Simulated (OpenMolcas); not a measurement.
# Ni²⁺: multiconfigurational calculation

Ni²⁺, among 5 point charges of −2.6 e at 1.93 Å, trigonal bipyramid (D3h), axial distortion 1.04, whose field is part of the energies. Computed at this level: state-averaged CASSCF, active space 8 electrons in the shell 3d, basis ANO-RCC-VTZP, DKH2 scalar Hamiltonian, spin-orbit coupling by RASSI with atomic mean-field integrals (OpenMolcas).

### The input
```
&GATEWAY
Coord
1

Ni 0.0 0.0 0.0
Basis=ANO-RCC-VTZP
Group=NoSym
NoMove
AngMom=0.0 0.0 0.0
AMFI
XField
5 Angstrom 0
1.930000 0.000000 0.000000 -2.600000
-0.965000 1.671429 0.000000 -2.600000
-0.965000 -1.671429 0.000000 -2.600000
0.000000 0.000000 2.007200 -2.600000
0.000000 0.000000 -2.007200 -2.600000
&SEWARD
&RASSCF
FileOrb=start.orb
Symmetry=1
Spin=3
nActEl=8 0 0
Inactive=9
Ras2=5
CIRoot=10 10 1
SDav=10
CIMx=300
Iter=120 100
PrWF=0.3
OrbListing=Nothing
MaxOrb=0
SupSym
1
15 10 11 12 13 14 27 28 29 30 31 32 33 34 35 36
>>> COPY $Project.JobIph JOB001
&RASSCF
FileOrb=start.orb
Symmetry=1
Spin=1
nActEl=8 0 0
Inactive=9
Ras2=5
CIRoot=15 15 1
SDav=15
CIMx=300
Iter=120 100
PrWF=0.3
OrbListing=Nothing
MaxOrb=0
SupSym
1
15 10 11 12 13 14 27 28 29 30 31 32 33 34 35 36
>>> COPY $Project.JobIph JOB002
&RASSI
NrOfJobIphs=2 10 15
1 2 3 4 5 6 7 8 9 10
1 2 3 4 5 6 7 8 9 10 11 12 13 14 15
IphNames
JOB001
JOB002
EJob
SpinOrbit
DIPRint=1.0
SOCoupling=1000.0
Subsets=2
Property=9
'ANGMOM' 1 'ANGMOM' 2 'ANGMOM' 3 'MLTPL  1' 1 'MLTPL  1' 2 'MLTPL  1' 3
'AMFI' 1 'AMFI' 2 'AMFI' 3
SOProperty=3
'ANGMOM' 1 'ANGMOM' 2 'ANGMOM' 3
```

The file start.orb holds starting orbitals from an earlier step. A driver script formed the levels outside the program, from RASSI's spin-orbit matrix and the active-space energies, averaged over the components of each term or state.

Hardware: 1 thread of Arm Neoverse V1, 24 GiB of memory available, shared host.

Command:
```bash
OMP_NUM_THREADS=1 MOLCAS_MEM=1689 MOLCAS_PROJECT=a pymolcas a.inp > a.log  # once for each step of the input, in one work folder
```

### Output (extracts)
```
--- SEWARD ---
Basis set label: NI.ANO-RCC...6S5P3D2F1G.

      Electronic valence basis set:
      ------------------
      Associated Effective Charge  28.000000 au
      Associated Actual Charge     28.000000 au
      Nuclear Model: Point charge

      Shell  nPrim  nBasis  Cartesian Spherical Contaminant
         s      21       6        X
         p      15       5        X
         d      10       3                 X
         f       6       2                 X
         g       4       1                 X
                  Relativistic Douglas-Kroll-Hess integrals:
                    - DKH order of Hamiltonian: 2
                    - DKH order of Properties : 0
                  Atomic mean-field integrals
--- RASSCF ---
Wave function specifications:
      -----------------------------

      Number of closed shell electrons          18
      Number of electrons in active shells       8
      Max number of holes in RAS1 space          0
      Max nr of electrons in RAS3 space          0
      Number of inactive orbitals                9
      Number of active orbitals                  5
      Number of secondary orbitals              45
      Spin quantum number                      1.0
      State symmetry                             1
Orbital specifications:
      -----------------------

      Symmetry species                           1
                                                 a
      Frozen orbitals                            0
      Inactive orbitals                          9
      Active orbitals                            5
      RAS1 orbitals                              0
      RAS2 orbitals                              5
      RAS3 orbitals                              0
      Secondary orbitals                        45
      Deleted orbitals                           0
      Number of basis functions                 59
      Number of CSFs                            10
      Number of root(s) required                10
      Iter CI   SX   CI       RASSCF       Energy    max ROT     max BLB   max BLB  Level Ln srch  Step   QN
          iter iter root      energy       change     param      element    value   shift minimum  type update
 Nr of preliminary CI iterations:   1
      Total energies have been shifted. Add                -1000.00 au
        1   1   11    0  -525.10916307    0.00E+00  -1.18E-01*  12  29 1  3.64E-01*  0.00   0.00    SX    NO
        2   1   13    0  -525.16007632   -5.09E-02*  7.51E-02    7  21 1  2.72E-01*  0.00   0.00    SX    NO
        3   1   11    0  -525.16490658   -4.83E-03*  6.80E-02    9  23 1 -2.36E-01*  0.00   0.00    SX    NO
        4   1   13    0  -525.17365524   -8.75E-03* -6.51E-02    7  21 1  2.21E-01*  0.00   0.00    SX    NO
        5   1   11    0  -525.17559366   -1.94E-03*  2.81E-02    7  21 1 -2.09E-01*  0.00   0.51    LS   YES
        6   1   11    0  -525.21097710   -3.54E-02*  5.72E-03   10  27 1  2.33E-02*  0.00   1.14    QN   YES
        7   1   10    0  -525.21154384   -5.67E-04*  5.53E-04   13  30 1 -1.99E-03*  0.00   0.92    QN   YES
        8   1    6    0  -525.21154875   -4.90E-06*  1.75E-05   12  29 1  6.13E-05   0.00   1.00    QN   YES
        9   1    5    0  -525.21154875   -2.80E-09   5.67E-06   12  29 1  1.45E-05   0.00   1.28    QN   YES
      Convergence after  9 iterations
       10   1    5    0  -525.21154875   -1.81E-10   5.67E-06   11  28 1 -8.85E-07   0.00   1.28    QN   YES
      Natural orbitals and occupation numbers for root  1
      sym 1:   1.000000   2.000000   1.000000   2.000000   2.000000
      Natural orbitals and occupation numbers for root  2
      sym 1:   2.000000   2.000000   1.000000   2.000000   1.000000
      Natural orbitals and occupation numbers for root  3
      sym 1:   1.245948   1.754052   1.754052   1.245948   2.000000
::    RASSCF root number  1 Total energy:  -1525.25281815
::    RASSCF root number  2 Total energy:  -1525.25281815
::    RASSCF root number  3 Total energy:  -1525.23900707
::    RASSCF root number  4 Total energy:  -1525.23900707
::    RASSCF root number  5 Total energy:  -1525.22992116
::    RASSCF root number  6 Total energy:  -1525.22992116
::    RASSCF root number  7 Total energy:  -1525.22815726
::    RASSCF root number  8 Total energy:  -1525.15097495
::    RASSCF root number  9 Total energy:  -1525.15097495
::    RASSCF root number 10 Total energy:  -1525.14188758
--- RASSCF ---
Wave function specifications:
      -----------------------------

      Number of closed shell electrons          18
      Number of electrons in active shells       8
      Max number of holes in RAS1 space          0
      Max nr of electrons in RAS3 space          0
      Number of inactive orbitals                9
      Number of active orbitals                  5
      Number of secondary orbitals              45
      Spin quantum number                      0.0
      State symmetry                             1
Orbital specifications:
      -----------------------

      Symmetry species                           1
                                                 a
      Frozen orbitals                            0
      Inactive orbitals                          9
      Active orbitals                            5
      RAS1 orbitals                              0
      RAS2 orbitals                              5
      RAS3 orbitals                              0
      Secondary orbitals                        45
      Deleted orbitals                           0
      Number of basis functions                 59
      Number of CSFs                            15
      Number of root(s) required                15
      Iter CI   SX   CI       RASSCF       Energy    max ROT     max BLB   max BLB  Level Ln srch  Step   QN
          iter iter root      energy       change     param      element    value   shift minimum  type update
 Nr of preliminary CI iterations:   1
      Total energies have been shifted. Add                -1000.00 au
        1   1    8    0  -525.12491718    0.00E+00   4.91E-03   14  31 1 -1.09E-02*  0.00   0.00    SX    NO
        2   1   11    0  -525.12500902   -9.18E-05* -2.97E-03    7  21 1 -1.10E-02*  0.00   0.00    SX    NO
        3   1   11    0  -525.12500982   -7.93E-07*  3.13E-03    7  21 1  9.56E-03*  0.00   0.00    SX    NO
        4   1   11    0  -525.12500876    1.06E-06* -3.11E-03    8  22 1 -9.89E-03*  0.00   0.00    SX    NO
        5   1   11    0  -525.12500820    5.66E-07* -2.18E-03    7  21 1  9.89E-03*  0.00   0.50    SX   YES
        6   1   10    0  -525.12507715   -6.90E-05* -6.10E-04    7  21 1 -3.87E-03*  0.00   0.72    QN   YES
        7   1    5    0  -525.12508961   -1.25E-05* -3.82E-06   11  28 1  1.63E-05   0.00   1.00    QN   YES
        8   1    2    0  -525.12508961   -2.96E-10  -9.17E-08    3  21 1  6.06E-07   0.00   1.00    QN   YES
      Convergence after  8 iterations
        9   1    2    0  -525.12508961    3.64E-12  -9.17E-08    3  21 1 -1.64E-07   0.00   1.00    QN   YES
      Natural orbitals and occupation numbers for root  1
      sym 1:   1.977588   1.977588   1.617332   0.810161   1.617332
      Natural orbitals and occupation numbers for root  2
      sym 1:   1.776869   1.776869   1.223131   1.223131   2.000000
      Natural orbitals and occupation numbers for root  3
      sym 1:   1.223131   1.776869   2.000000   1.776869   1.223131
::    RASSCF root number  1 Total energy:  -1525.17413718
::    RASSCF root number  2 Total energy:  -1525.16970781
::    RASSCF root number  3 Total energy:  -1525.16970781
::    RASSCF root number  4 Total energy:  -1525.16057365
::    RASSCF root number  5 Total energy:  -1525.16057365
::    RASSCF root number  6 Total energy:  -1525.12914259
::    RASSCF root number  7 Total energy:  -1525.12914259
::    RASSCF root number  8 Total energy:  -1525.12824195
::    RASSCF root number  9 Total energy:  -1525.12007085
::    RASSCF root number 10 Total energy:  -1525.12007085
::    RASSCF root number 11 Total energy:  -1525.11652067
::    RASSCF root number 12 Total energy:  -1525.11652067
::    RASSCF root number 13 Total energy:  -1525.11512168
::    RASSCF root number 14 Total energy:  -1525.11512168
::    RASSCF root number 15 Total energy:  -1524.95169049
--- RASSI ---
SPIN-FREE ENERGIES:
  (Shifted by EMIN (a.u.) =      -1525.2528181522)

 SF State       Relative EMIN(au)   Rel lowest level(eV)    D:o, cm**(-1)      L_eff

     1             0.0000000000        0.0000000000              0.0000         3.0
     2             0.0000000007        0.0000000200              0.0002         3.0
     3             0.0138110839        0.3758187376           3031.1825         3.0
     4             0.0138110839        0.3758187376           3031.1825         3.0
     5             0.0228969903        0.6230588474           5025.3085         3.0
     6             0.0228969903        0.6230588474           5025.3085         3.0
     7             0.0246608967        0.6710571866           5412.4412         3.0
    11             0.0786809717        2.1410183113          17268.4773         2.3
    12             0.0831103450        2.2615477002          18240.6123         2.1
    13             0.0831103455        2.2615477132          18240.6124         2.1
    14             0.0922445027        2.5101007925          20245.3282         2.1
    15             0.0922445027        2.5101007925          20245.3282         2.1
     8             0.1018431995        2.7712946381          22351.9987         1.0
     9             0.1018432000        2.7712946507          22351.9988         1.0
    10             0.1109305683        3.0185745402          24346.4456         1.0
    16             0.1236755578        3.3653833713          27143.6474         3.9
    17             0.1236755582        3.3653833838          27143.6475         3.9
    18             0.1245762070        3.3898912853          27341.3171         3.8
    19             0.1327473006        3.6122380688          29134.6649         3.9
    20             0.1327473006        3.6122380688          29134.6649         3.9
    21             0.1362974786        3.7088433333          29913.8389         4.0
    22             0.1362974786        3.7088433333          29913.8389         4.0
    23             0.1376964734        3.7469119234          30220.8827         4.0
    24             0.1376964734        3.7469119234          30220.8827         4.0
    25             0.3011276630        8.1941011482          66089.8828         0.1
     Dipole printing threshold changed to   1.00000000E+00

++ Dipole transition strengths (spin-free states):
   -----------------------------------------------
     for osc. strength at least  1.00000000E+00

  ( Max oscillator strength is only    1.3308807946158112E-032 )
--
Eigenvalues of complex Hamiltonian:
   -----------------------------------
  (Shifted by EMIN (a.u.) =      -1525.2528181522)

 SO State       Relative EMIN(au)   Rel lowest level(eV)    D:o, cm**(-1)     J-value

     1            -0.0033478862        0.0000000000              0.0000         2.6
     2            -0.0033478862        0.0000000000              0.0000         2.6
     3            -0.0011746978        0.0591354691            476.9597         3.1
     4            -0.0011746971        0.0591354884            476.9599         3.1
     5             0.0019199567        0.1433453100           1156.1579         3.0
     6             0.0019199567        0.1433453095           1156.1579         3.0
     7             0.0128285029        0.4401819729           3550.3070         3.7
     8             0.0130671664        0.4466763379           3602.6876         2.7
     9             0.0130671664        0.4466763378           3602.6876         2.7
    10             0.0135182494        0.4589509301           3701.6889         3.1
    11             0.0135182494        0.4589509308           3701.6889         3.1
    12             0.0153244072        0.5080989897           4098.0947         3.0
    13             0.0182983314        0.5890235887           4750.7956         1.6
    14             0.0182983314        0.5890235887           4750.7956         1.6
    15             0.0231491887        0.7210221408           5815.4358         1.6
    16             0.0231491887        0.7210221408           5815.4358         1.6
    17             0.0257218836        0.7910287339           6380.0770         2.7
    18             0.0257218835        0.7910287336           6380.0770         2.7
    19             0.0266376581        0.8159482294           6581.0663         2.5
    20             0.0273738976        0.8359823271           6742.6522         1.4
    21             0.0273738976        0.8359823267           6742.6522         1.4
    22             0.0785603049        2.2288354245          17976.7700         2.3
    23             0.0824947924        2.3358982857          18840.2903         1.2
    24             0.0824947929        2.3358982975          18840.2904         1.2
    25             0.0908925737        2.5644135558          20683.3902         1.9
    26             0.0908925737        2.5644135547          20683.3902         1.9
    27             0.1012955167        2.8474920542          22966.5723         1.1
    28             0.1012955166        2.8474920531          22966.5723         1.1
    29             0.1028078405        2.8886444834          23298.4890         1.5
    30             0.1028078409        2.8886444946          23298.4891         1.5
    31             0.1029935737        2.8936985392          23339.2527         1.4
    32             0.1033571372        2.9035916063          23419.0457         1.0
    33             0.1113990266        3.1224225663          25184.0364         1.3
    34             0.1115088851        3.1254119685          25208.1476         1.2
    35             0.1115088851        3.1254119683          25208.1476         1.2
    36             0.1238236811        3.4605146378          27910.9329         3.8
    37             0.1238236815        3.4605146503          27910.9330         3.8
    38             0.1248287495        3.4878639437          28131.5199         3.8
    39             0.1328471743        3.7060563984          29891.3607         3.4
    40             0.1328471743        3.7060563985          29891.3607         3.4
    41             0.1363739466        3.8020247614          30665.3978         1.6
Weights of the five most important spin-orbit-free states for each spin-orbit state.

 SO State  Total energy (au)           Spin-free states, spin, and weights
 -------------------------------------------------------------------------------------------------------
    1        -0.003348       1 1.0  0.4947    2 1.0  0.4947    5 1.0  0.0058    6 1.0  0.0044   24 0.0  0.0002
    2        -0.003348       1 1.0  0.4947    2 1.0  0.4947    6 1.0  0.0058    5 1.0  0.0044   23 0.0  0.0002
    3        -0.001175       1 1.0  0.9328    3 1.0  0.0294    4 1.0  0.0294    6 1.0  0.0038    5 1.0  0.0038
    4        -0.001175       2 1.0  0.9328    3 1.0  0.0294    4 1.0  0.0294    5 1.0  0.0038    6 1.0  0.0038
    5         0.001920       2 1.0  0.4582    1 1.0  0.4582    4 1.0  0.0802    7 1.0  0.0024   14 0.0  0.0009
    6         0.001920       2 1.0  0.4582    1 1.0  0.4582    3 1.0  0.0802    7 1.0  0.0024   15 0.0  0.0009
    7         0.012829       4 1.0  0.4193    3 1.0  0.4193    7 1.0  0.1589   11 0.0  0.0022   18 0.0  0.0003
    8         0.013067       4 1.0  0.4702    3 1.0  0.4702    2 1.0  0.0576    5 1.0  0.0007    6 1.0  0.0007
    9         0.013067       3 1.0  0.4702    4 1.0  0.4702    1 1.0  0.0576    6 1.0  0.0007    5 1.0  0.0007
   10         0.013518       4 1.0  0.8287    7 1.0  0.0893    2 1.0  0.0403    1 1.0  0.0403   14 0.0  0.0008
   11         0.013518       3 1.0  0.8287    7 1.0  0.0893    2 1.0  0.0403    1 1.0  0.0403   15 0.0  0.0008
   12         0.015324       3 1.0  0.5000    4 1.0  0.5000    8 1.0  0.0000    9 1.0  0.0000    6 1.0  0.0000
```

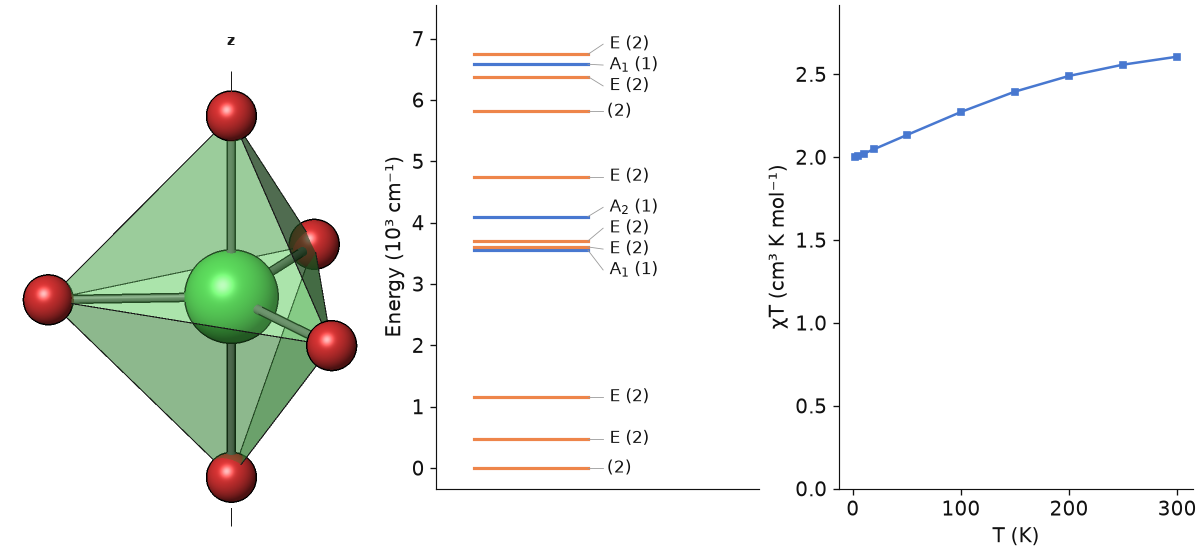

*Ni²⁺ (3d⁸) among 5 point charges of −2.6 e at 1.93 Å, arranged as: trigonal bipyramid (D3h), axial distortion 1.04, with its levels and susceptibility. Labels give the representation in O, Td, D4 or D3 as the site allows (double group for half-integer spin) where it could be assigned and, in brackets, the degeneracy; spin-free states, where drawn, share the zero of the spin-orbit levels. Powder susceptibility by Van Vleck's formula.*

The ground level is doubly degenerate, 100 % from states of spin multiplicity 3. Its principal g values are 0.00, 0.00 and 7.98, easy-axis. The next level lies at 477 cm⁻¹ (E). χT is 2.00 cm³ K mol⁻¹ at 2 K and 2.61 at 300 K, an effective moment of 4.57 μB.

### Summary

```
                                 quantity                value
                                  outcome            converged
      energy of the lowest spin-free term  −1525.25282 hartree
    energy of the lowest spin-orbit level  −1525.25617 hartree
largest spread among components of a term             0.0 cm⁻¹
                                wall time                  6 s
```

### Notes

Without dynamic correlation the splittings between terms come out too large, often by 20 to 50 %. Caveats: point charges lack covalency, field too small at true ligand charges.
